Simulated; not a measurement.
## Run report: CH$_{9}$AsSi, geometry relaxation

- system: CH$_{9}$AsSi
- method: RKS PBE0-D4/def2-SVP

The input holds or restrains some coordinates. Figures and captions count atoms from 1; the log counts them from 0 in places.

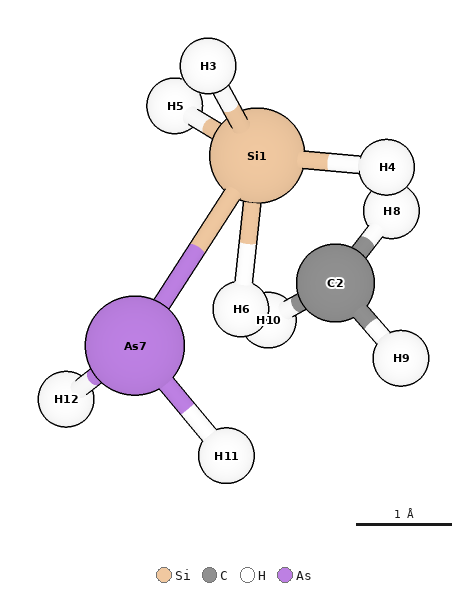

**Figure 1.** The input geometry (ball-and-stick view, seen at a tilt; atoms are numbered from 1 in the order of the input). Bond lengths as drawn: As–H 1.51 Å, As–Si 2.57 Å, C–H 1.09 Å and H–Si 1.48 to 1.67 Å.

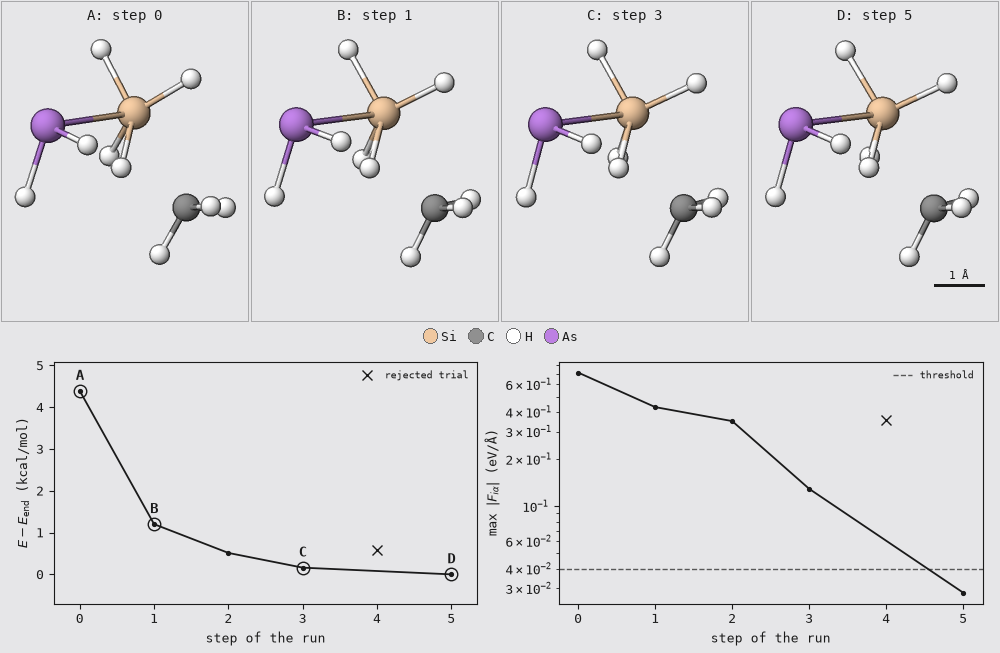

**Figure 2.** Frames of the restrained relaxation (ball-and-stick view, seen at a tilt) above the curves, on which the letters mark them (the first geometry is step 0 here and step 1 in the log).

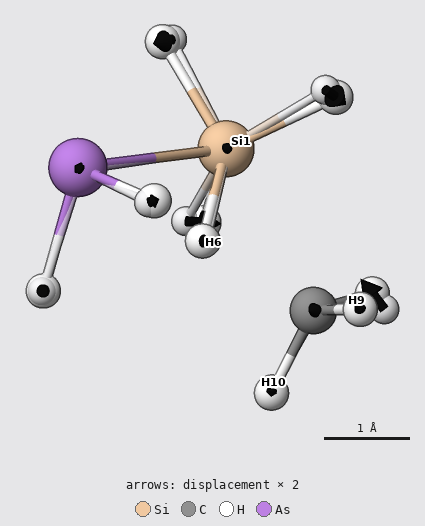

**Figure 3.** Start (faint) and end (solid) with the displacements as black arrows, magnified 2 times (ball-and-stick view, seen at a tilt). The two geometries are laid on each other by the best rigid fit. H8 moves most after the best rigid fit: 0.23 Å. Largest moves by element: H 0.23 Å, C 0.08 Å, As 0.05 Å, Si 0.04 Å. Among the contacts that change: Si1–H4 1.477 → 1.498 Å, As7–H11 1.508 → 1.527 Å, C2–H10 1.089 → 1.101 Å. Among the angles that change: H4–Si1–H5 148.0° → 128.7°, H4–Si1–As7 104.6° → 113.5°, H3–Si1–H6 137.1° → 131.5°. The energy falls by 4.39 kcal/mol in 5 geometry steps. Largest force component left free by the constraints: 0.71 eV/Å at the start, 0.028 eV/Å at the end. The line search rejected the trial step at point 4 (counted from 0) and went back. (Atoms are counted from 1 in the order of the input.)

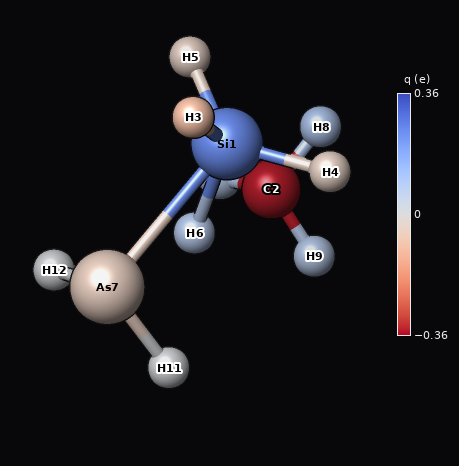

**Figure 4.** Mulliken charges, as the colour of each atom (ball-and-stick view, seen at a tilt; atoms are numbered from 1 in the order of the input). By element: Si +0.24, C −0.34, H −0.10 to +0.09 and As −0.05 e.

The input and output of the run follow.

**The input**
```yaml
crystal:
  periodic: [false, false, false]
  atoms:
    - {symbol: Si, position_ang: [-1.219500, -0.226800, -0.069100]}
    - {symbol: C, position_ang: [0.372300, 1.278400, 0.571900]}
    - {symbol: H, position_ang: [-2.326800, -1.190600, -0.479100]}
    - {symbol: H, position_ang: [-1.357100, -0.463300, 1.382300]}
    - {symbol: H, position_ang: [-1.403500, 0.692200, -1.211200]}
    - {symbol: H, position_ang: [0.452100, -0.202900, -0.087600]}
    - {symbol: As, position_ang: [0.624000, -1.860300, -0.819000]}
    - {symbol: H, position_ang: [-0.308000, 2.049400, 0.925300]}
    - {symbol: H, position_ang: [1.009600, 1.010800, 1.413800]}
    - {symbol: H, position_ang: [0.982700, 1.731100, -0.208500]}
    - {symbol: H, position_ang: [1.665900, -1.813000, 0.270200]}
    - {symbol: H, position_ang: [1.508500, -1.005000, -1.688900]}
basis:
  gaussian: {orbitals: def2-SVP}
hamiltonian: {xc: pbe0, dispersion: d4}
relax: {f_tol: 0.04, max_steps: 150, escape_saddle: false, constraints: [{distance: [0, 6]}, {distance: [1, 5]}, {distance: [0, 1]}, {distance: [5, 6]}]}
```

Launched with:
```bash
dft run in.yaml --threads 4 --pin off --events-out ev --progress --plain --max-ram 9574MiB
```

**Log**
```
Functional definition: PBE0
  name "PBE0"
  cite "Adamo & Barone, J. Chem. Phys. 110, 6158 (1999) doi:10.1063/1.478522"
  cite "Perdew, Burke & Ernzerhof, Phys. Rev. Lett. 77, 3865 (1996) doi:10.1103/PhysRevLett.77.3865"
  parent pbe
  parameter a = 0.25
  parameter kappa = 0.804
  parameter beta = 0.06672455060314922
  exchange = (1 - a)*pbe_x(kappa = kappa, mu = beta*pi^2/3) + a*exact_x
  correlation = pbe_c(beta = beta)
1171 factors; integrals over basis functions are off by at most 6.0e-4 eV
mean field evaluation 1: about -69870.5074 eV, gradient 4.5e1 eV
mean field evaluation 2: about -69862.6985 eV, gradient 6.4e1 eV
mean field evaluation 4: about -69875.7002 eV, gradient 3.5e0 eV
mean field evaluation 8: about -69875.7369 eV, gradient 2.1e-2 eV
mean field -69875.73688069 eV, -2567.8859668898 hartree, gradient 1.4e-5 eV, S^2 0.000000; 0 other end points of the search recorded, 0 dependent functions left out
the calculation of the forces begins
reference -69875.73690756 eV, -2567.8859678773 hartree; 31, 31 occupied and 78, 78 virtual orbitals, 1171 factors
relax step   1: F+E_penalty+E_count = -69875.95486197 eV  Δ(F+E_penalty+E_count) = +0.000e0 eV  max|allowed force component| = 7.135e-1 eV/Å  Δτ_max = 0.0000 Å  (25 SCF iters, accepted)
  distance Si 0 - As 6 held at 2.574716 Å   reaction = +4.1531e-1 eV/Å
  distance C 1 - H 5 held at 1.623440 Å   reaction = +1.2935e0 eV/Å
  distance Si 0 - C 1 held at 2.282616 Å   reaction = -5.1343e-1 eV/Å
  distance H 5 - As 6 held at 1.819745 Å   reaction = -8.7196e-1 eV/Å
these checks for a lower state are left out or cut short: starts, cluster_reference, orbital_swaps, neighbouring_geometries, increment
1171 factors; integrals over basis functions are off by at most 6.5e-4 eV
mean field evaluation 16: about -69875.7324 eV, gradient 6.6e0 eV
mean field -69875.87409557 eV, -2567.8910094436 hartree, gradient 8.3e-6 eV, S^2 0.000000; 0 other end points of the search recorded, 0 dependent functions left out
the calculation of the forces begins
reference -69875.87412221 eV, -2567.8910104226 hartree; 31, 31 occupied and 78, 78 virtual orbitals, 1171 factors
relax step   2: F+E_penalty+E_count = -69876.09312371 eV  Δ(F+E_penalty+E_count) = -1.383e-1 eV  max|allowed force component| = 4.296e-1 eV/Å  Δτ_max = 0.1950 Å  (28 SCF iters, accepted)
  distance Si 0 - As 6 held at 2.574716 Å   reaction = +7.0540e-1 eV/Å
  distance C 1 - H 5 held at 1.623440 Å   reaction = +9.9244e-1 eV/Å
  distance Si 0 - C 1 held at 2.282616 Å   reaction = -6.2193e-1 eV/Å
  distance H 5 - As 6 held at 1.819745 Å   reaction = -1.3806e0 eV/Å
these checks for a lower state are left out or cut short: starts, cluster_reference, orbital_swaps, neighbouring_geometries, increment
1171 factors; integrals over basis functions are off by at most 6.5e-4 eV
mean field -69875.90425126 eV, -2567.8921176447 hartree, gradient 3.7e-5 eV, S^2 0.000000; 0 other end points of the search recorded, 0 dependent functions left out
the calculation of the forces begins
reference -69875.90427796 eV, -2567.8921186260 hartree; 31, 31 occupied and 78, 78 virtual orbitals, 1171 factors
relax step   3: F+E_penalty+E_count = -69876.12298571 eV  Δ(F+E_penalty+E_count) = -2.986e-2 eV  max|allowed force component| = 3.498e-1 eV/Å  Δτ_max = 0.0590 Å  (24 SCF iters, accepted)
  distance Si 0 - As 6 held at 2.574716 Å   reaction = +4.3197e-1 eV/Å
  distance C 1 - H 5 held at 1.623440 Å   reaction = +1.2647e0 eV/Å
  distance Si 0 - C 1 held at 2.282616 Å   reaction = -7.3838e-1 eV/Å
  distance H 5 - As 6 held at 1.819745 Å   reaction = -1.2433e0 eV/Å
these checks for a lower state are left out or cut short: starts, cluster_reference, orbital_swaps, neighbouring_geometries, increment
1171 factors; integrals over basis functions are off by at most 6.5e-4 eV
mean field evaluation 32: about -69875.9195 eV, gradient 4.5e-5 eV
mean field -69875.91945887 eV, -2567.8926765142 hartree, gradient 4.5e-5 eV, S^2 0.000000; 0 other end points of the search recorded, 0 dependent functions left out
the calculation of the forces begins
reference -69875.91948553 eV, -2567.8926774940 hartree; 31, 31 occupied and 78, 78 virtual orbitals, 1171 factors
relax step   4: F+E_penalty+E_count = -69876.13825797 eV  Δ(F+E_penalty+E_count) = -1.527e-2 eV  max|allowed force component| = 1.293e-1 eV/Å  Δτ_max = 0.0679 Å  (24 SCF iters, accepted)
  distance Si 0 - As 6 held at 2.574716 Å   reaction = +1.6883e-1 eV/Å
  distance C 1 - H 5 held at 1.623440 Å   reaction = +1.6034e0 eV/Å
  distance Si 0 - C 1 held at 2.282616 Å   reaction = -8.3164e-1 eV/Å
  distance H 5 - As 6 held at 1.819745 Å   reaction = -9.8007e-1 eV/Å
these checks for a lower state are left out or cut short: starts, cluster_reference, orbital_swaps, neighbouring_geometries, increment
1171 factors; integrals over basis functions are off by at most 6.0e-4 eV
mean field -69875.90172719 eV, -2567.8920248870 hartree, gradient 1.8e-5 eV, S^2 0.000000; 0 other end points of the search recorded, 0 dependent functions left out
the calculation of the forces begins
reference -69875.90175383 eV, -2567.8920258660 hartree; 31, 31 occupied and 78, 78 virtual orbitals, 1171 factors
relax step   5: F+E_penalty+E_count = -69876.11999911 eV  Δ(F+E_penalty+E_count) = +1.826e-2 eV  max|allowed force component| = 3.562e-1 eV/Å  Δτ_max = 0.1127 Å  (28 SCF iters, rejected (line search))
  distance Si 0 - As 6 held at 2.574716 Å   reaction = +4.1688e-2 eV/Å
  distance C 1 - H 5 held at 1.623440 Å   reaction = +1.4953e0 eV/Å
  distance Si 0 - C 1 held at 2.282616 Å   reaction = -9.1600e-1 eV/Å
  distance H 5 - As 6 held at 1.819745 Å   reaction = -8.4143e-1 eV/Å
these checks for a lower state are left out or cut short: starts, cluster_reference, orbital_swaps, neighbouring_geometries, increment
1171 factors; integrals over basis functions are off by at most 6.3e-4 eV
mean field -69875.92680553 eV, -2567.8929464990 hartree, gradient 4.4e-5 eV, S^2 0.000000; 0 other end points of the search recorded, 0 dependent functions left out
the calculation of the forces begins
reference -69875.92683214 eV, -2567.8929474767 hartree; 31, 31 occupied and 78, 78 virtual orbitals, 1171 factors
relax step   6: F+E_penalty+E_count = -69876.14522548 eV  Δ(F+E_penalty+E_count) = -6.968e-3 eV  max|allowed force component| = 2.810e-2 eV/Å  Δτ_max = 0.0563 Å  (23 SCF iters, accepted)
  distance Si 0 - As 6 held at 2.574716 Å   reaction = +5.6923e-2 eV/Å
  distance C 1 - H 5 held at 1.623440 Å   reaction = +1.4861e0 eV/Å
  distance Si 0 - C 1 held at 2.282616 Å   reaction = -7.5630e-1 eV/Å
  distance H 5 - As 6 held at 1.819745 Å   reaction = -9.4651e-1 eV/Å
1171 factors; integrals over basis functions are off by at most 6.3e-4 eV
mean field -69875.92680553 eV, -2567.8929464990 hartree, gradient 4.4e-5 eV, S^2 0.000000; 1 other end points of the search recorded, 0 dependent functions left out
the calculation of the forces begins
reference -69875.92683214 eV, -2567.8929474767 hartree; 31, 31 occupied and 78, 78 virtual orbitals, 1171 factors
Total energy: -69876.14525209 eV, -2567.9009742618 hartree
Atom 0 at    -1.183331    -0.245535    -0.079608 Å, force    -0.483847    -0.531083    -0.220913 eV/Å
Atom 1 at     0.435424     1.234981     0.551294 Å, force     0.584964    -0.864162    -0.377741 eV/Å
Atom 2 at    -2.205055    -1.286772    -0.532215 Å, force     0.010859    -0.003741    -0.005084 eV/Å
Atom 3 at    -1.432889    -0.262376     1.396953 Å, force    -0.016192    -0.002886    -0.026136 eV/Å
Atom 4 at    -1.475418     0.843636    -1.065834 Å, force    -0.011364    -0.018407     0.017599 eV/Å
Atom 5 at     0.486310    -0.247684    -0.108003 Å, force    -0.149306     2.226647     0.990439 eV/Å
Atom 6 at     0.630290    -1.910000    -0.834258 Å, force     0.060992    -0.813151    -0.363727 eV/Å
Atom 7 at    -0.415018     1.861981     0.850586 Å, force     0.028100    -0.001855    -0.003791 eV/Å
Atom 8 at     1.056257     1.014147     1.433872 Å, force     0.005479     0.011370    -0.013394 eV/Å
Atom 9 at     1.020383     1.755123    -0.223018 Å, force     0.008996     0.001182     0.007707 eV/Å
Atom 10 at     1.624677    -1.786145     0.317753 Å, force    -0.021985     0.007422     0.006840 eV/Å
Atom 11 at     1.458569    -0.971357    -1.707421 Å, force    -0.016695    -0.011335    -0.011799 eV/Å
Dipole moment:     0.249582     0.142275     0.054892 e Å
```

**Trajectory as extended XYZ (Å, eV, eV/Å), 6 frames, from step=1 to step=6**
```
12
Properties=species:S:1:pos:R:3:forces:R:3 step=1 energy=-69875.95486
Si   -1.2195   -0.2268   -0.0691   -0.0571  -0.7124  -0.3027
C     0.3723    1.2784    0.5719    0.5693  -1.0749  -0.4881
H    -2.3268   -1.1906   -0.4791   -0.0222  -0.2434  -0.1083
H    -1.3571   -0.4633    1.3823    0.0219   0.2064   0.5320
H    -1.4035    0.6922   -1.2112    0.0177   0.5304  -0.1979
H     0.4521   -0.2029   -0.0876   -0.0424   1.7405   0.7652
As    0.6240   -1.8603   -0.8190   -0.3747  -0.7945  -0.3342
H    -0.3080    2.0494    0.9253   -0.7135   0.0728   0.0440
H     1.0096    1.0108    1.4138    0.2846  -0.1711   0.3564
H     0.9827    1.7311   -0.2085    0.2726   0.1536  -0.3732
H     1.6659   -1.8130    0.2702    0.0323   0.0242   0.3895
H     1.5085   -1.0050   -1.6889    0.0113   0.2685  -0.2826
12
Properties=species:S:1:pos:R:3:forces:R:3 step=2 energy=-69876.09312
Si   -1.2013   -0.2318   -0.0696   -0.0119  -1.0115  -0.4712
C     0.4155    1.2516    0.5596    0.1963  -0.4667  -0.2064
H    -2.2698   -1.2452   -0.5039   -0.0049   0.1317   0.0591
H    -1.3163   -0.3804    1.4174   -0.1378   0.1402  -0.0002
H    -1.3588    0.7729   -1.1713   -0.1471   0.0891   0.1134
H     0.4841   -0.2295   -0.1017   -0.1086   2.2155   0.9844
As    0.6136   -1.8889   -0.8373   -0.2227  -0.7584  -0.2899
H    -0.4330    1.9118    0.8667    0.4296  -0.3796  -0.1763
H     1.0366    1.0425    1.4453   -0.0311  -0.0336   0.0158
H     1.0099    1.7762   -0.2054   -0.0351  -0.0123  -0.0347
H     1.5857   -1.8078    0.3366    0.0245   0.0668  -0.0752
H     1.4340   -0.9714   -1.7363    0.0486   0.0189   0.0812
12
Properties=species:S:1:pos:R:3:forces:R:3 step=3 energy=-69876.12299
Si   -1.1891   -0.2434   -0.0769   -0.2874  -0.8190  -0.3582
C     0.4273    1.2396    0.5546    0.3771  -0.6095  -0.2913
H    -2.2824   -1.2322   -0.4988    0.0836   0.0090   0.0006
H    -1.3540   -0.3398    1.4139   -0.0367   0.0945  -0.0882
H    -1.4008    0.7991   -1.1393   -0.0279  -0.0011   0.1381
H     0.4995   -0.2408   -0.1079   -0.1798   2.3541   1.0508
As    0.6264   -1.9018   -0.8403   -0.1374  -0.7841  -0.3326
H    -0.4418    1.8660    0.8492    0.3498  -0.2180  -0.1038
H     1.0430    1.0379    1.4476   -0.0452  -0.0103  -0.0524
H     1.0123    1.7764   -0.2115   -0.0431  -0.0428   0.0332
H     1.6048   -1.7931    0.3274   -0.0334   0.0277  -0.0318
H     1.4549   -0.9679   -1.7179   -0.0197  -0.0004   0.0354
12
Properties=species:S:1:pos:R:3:forces:R:3 step=4 energy=-69876.13826
Si   -1.1836   -0.2529   -0.0805   -0.4285  -0.5867  -0.2700
C     0.4322    1.2315    0.5490    0.7372  -0.9052  -0.4042
H    -2.2510   -1.2604   -0.5132    0.0653  -0.0127  -0.0095
H    -1.3954   -0.2922    1.4083   -0.0068   0.0187  -0.1293
H    -1.4407    0.8298   -1.0937   -0.0106  -0.0929   0.1028
H     0.5022   -0.2500   -0.1112   -0.2566   2.3710   1.0529
As    0.6325   -1.9111   -0.8428   -0.0456  -0.7632  -0.3372
H    -0.4218    1.8532    0.8419   -0.0399   0.0179   0.0101
H     1.0458    1.0183    1.4394    0.0108   0.0184  -0.0417
H     1.0160    1.7611   -0.2213    0.0088  -0.0276   0.0364
H     1.6053   -1.7702    0.3248   -0.0115  -0.0230   0.0096
H     1.4587   -0.9571   -1.7007   -0.0226  -0.0147  -0.0200
12
Properties=species:S:1:pos:R:3:forces:R:3 step=5 energy=-69876.12000 accepted=F
Si   -1.1684   -0.2320   -0.0782   -0.7744  -0.8116  -0.2725
C     0.4596    1.2358    0.5584    0.4167  -0.8173  -0.4643
H    -2.1530   -1.2975   -0.5416   -0.0545  -0.1001  -0.0202
H    -1.4785   -0.2632    1.3710    0.0401   0.0952   0.2736
H    -1.5468    0.8107   -1.0611    0.1339   0.3562  -0.0884
H     0.4724   -0.2464   -0.1036    0.0973   2.0632   0.9085
As    0.6368   -1.9044   -0.8354   -0.0240  -0.8421  -0.3466
H    -0.3875    1.8652    0.8517   -0.0545   0.0893   0.0393
H     1.0805    1.0211    1.4409   -0.0084  -0.0658   0.0054
H     1.0469    1.7502   -0.2169    0.0071  -0.0081  -0.0227
H     1.6012   -1.7795    0.3392    0.1086   0.0423  -0.0538
H     1.4370   -0.9597   -1.7242    0.1121  -0.0013   0.0416
12
Properties=species:S:1:pos:R:3:forces:R:3 step=6 energy=-69876.14523
Si   -1.1833   -0.2455   -0.0796   -0.4838  -0.5311  -0.2209
C     0.4354    1.2350    0.5513    0.5850  -0.8642  -0.3777
H    -2.2051   -1.2868   -0.5322    0.0109  -0.0037  -0.0051
H    -1.4329   -0.2624    1.3970   -0.0162  -0.0029  -0.0261
H    -1.4754    0.8436   -1.0658   -0.0114  -0.0184   0.0176
H     0.4863   -0.2477   -0.1080   -0.1493   2.2266   0.9904
As    0.6303   -1.9100   -0.8343    0.0610  -0.8132  -0.3637
H    -0.4150    1.8620    0.8506    0.0281  -0.0019  -0.0038
H     1.0563    1.0141    1.4339    0.0055   0.0114  -0.0134
H     1.0204    1.7551   -0.2230    0.0090   0.0012   0.0077
H     1.6247   -1.7861    0.3178   -0.0220   0.0074   0.0068
H     1.4586   -0.9714   -1.7074   -0.0167  -0.0113  -0.0118
```

**Results in brief**

- outcome: converged under the restraints of the input
- total energy: −69876.1453 eV
- mean-field energy: −69875.9268 eV
- dispersion energy: −0.2184 eV
- SCF solution under orbital rotations: stable
- largest force (length of the vector) at the end, held atoms and coordinates included: 2.442 eV/Å
- dipole moment: 1.40 D
- hardware: 4 threads of Intel Xeon @ 2.50GHz, 180 GiB of memory available, shared host
- wall time: 24 s (CPU time 77 s)
- peak memory: 0.27 GiB
